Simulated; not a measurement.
# H₂ClO (doublet): inputs that go wrong at distance O1–H3 along a hydrogen transfer = 1.010 Å

2 inputs are run for H₂ClO (doublet) as typed; the log has to tell whether the result can be used and what must change.

Method: the settings change from run to run; program: unnamed code, Gaussian basis.

### Step 1. What is computed

The geometry derives from fragments relaxed apart (PBE0/def2-TZVP) and kept rigid, so it is no stationary point. A hydrogen atom is moved between rigid fragments.

4 atoms, charge 0, spin multiplicity 2.

Atoms are counted from 1 here; the program's logs count them from 0.

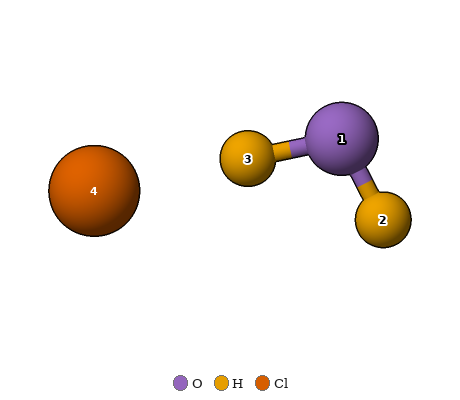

The geometry (oxygen purple, hydrogen amber, chlorine orange); atoms are numbered from 1 in the order of the file.

### Step 2. Input 1

The input, in.yaml:

```yaml
crystal:
  periodic: [false, false, false]
  atoms:
    - {symbol: O, position_ang: [-0.856173, -0.231644, 0.000000]}
    - {symbol: H, position_ang: [-1.105482, 0.694932, 0.000000]}
    - {symbol: H, position_ang: [0.153827, -0.231644, 0.000000]}
    - {symbol: Cl, position_ang: [1.807827, -0.231644, 0.000000]}
basis:
  gaussian: {orbitals: def2-SVPD}
magnetization: {spin_polarized: false, initial_magnetization: 1}
hamiltonian: {pseudopotentials: {relativity: none}}
correlation: {method: sc_nevpt2, electrons: valence}
output: {forces: true}
```

Run with:

```
dft run in.yaml --threads 1 --pin off --events-out ev --progress --plain --max-ram 2393MiB
```

The log of the run:

```text
Error: this correlation method needs an active space: name one as the reference
```

Run time: 0.03 s. Hardware: 1 thread of Arm Neoverse V1, shared host.

What is wrong: The run was refused. This method needs an active space and has none. Fix: add an active_space block.

### Step 3. Input 2

The input, in.yaml:

```yaml
crystal:
  periodic: [false, false, false]
  atoms:
    - {symbol: O, position_ang: [-0.856173, -0.231644, 0.000000]}
    - {symbol: H, position_ang: [-1.105482, 0.694932, 0.000000]}
    - {symbol: H, position_ang: [0.153827, -0.231644, 0.000000]}
    - {symbol: Cl, position_ang: [1.807827, -0.231644, 0.000000]}
basis:
  gaussian: {orbitals: STO-3G}
magnetization: {spin_polarized: false, initial_magnetization: 1}
correlation: {active_space: {ras: {orbitals: [7, 1, 2], electrons: 12, max_holes: 2, max_particles: 2}, fixed_orbitals: true}}
scf: {lower_state_search: full}
```

The command is unchanged.

The log of the run:

```text
Functional definition: HF
  name "HF"
  cite "Fock, Z. Phys. 61, 126 (1930) doi:10.1007/BF01340294"
  parent pbe
  exchange = exact_x
  correlation = 0
188 factors; integrals over basis functions are off by at most 3.2e-5 eV
mean field evaluation 1: about -14406.0600 eV, gradient 1.4e1 eV
mean field evaluation 2: about -14406.0966 eV, gradient 1.4e1 eV
mean field evaluation 4: about -14405.5201 eV, gradient 2.3e1 eV
mean field evaluation 8: about -14407.4304 eV, gradient 1.2e-1 eV
mean field evaluation 16: about -14407.8476 eV, gradient 1.2e0 eV
mean field evaluation 32: about -14404.0425 eV, gradient 2.8e1 eV
mean field evaluation 64: about -14407.8576 eV, gradient 2.9e-1 eV
mean field evaluation 96: about -14346.0740 eV, gradient 1.5e1 eV
mean field evaluation 128: about -14407.8437 eV, gradient 1.4e0 eV
mean field evaluation 160: about -14406.6664 eV, gradient 1.4e1 eV
mean field -14407.85825330 eV, -529.4790248117 hartree, gradient 1.3e-6 eV, S^2 0.750000; 17 other end points of the search recorded, 0 dependent functions left out
reference -14407.85825330 eV, -529.4790248117 hartree; 14, 13 occupied and 2, 3 virtual orbitals, 188 factors
Error: 12 electrons in 10 orbitals form no window around the highest filled level of the reference
```

Run time: 0.27 s. Hardware: 1 thread of Arm Neoverse V1, shared host.

What is wrong: The run stopped with an error. The electron count of the restricted space is wrong. To mend it, count the correlated electrons again.

### Step 4. Summary

| input | level | ended | cause | time |
| --- | --- | --- | --- | --- |
| 1 | 'sc_nevpt2'/def2-SVPD | refused | this method needs an active space and has none | 0.03 s |
| 2 | CISD/STO-3G | stopped by an error | the electron count of the restricted space is wrong | 0.27 s |

1 refused, 1 stopped by an error.
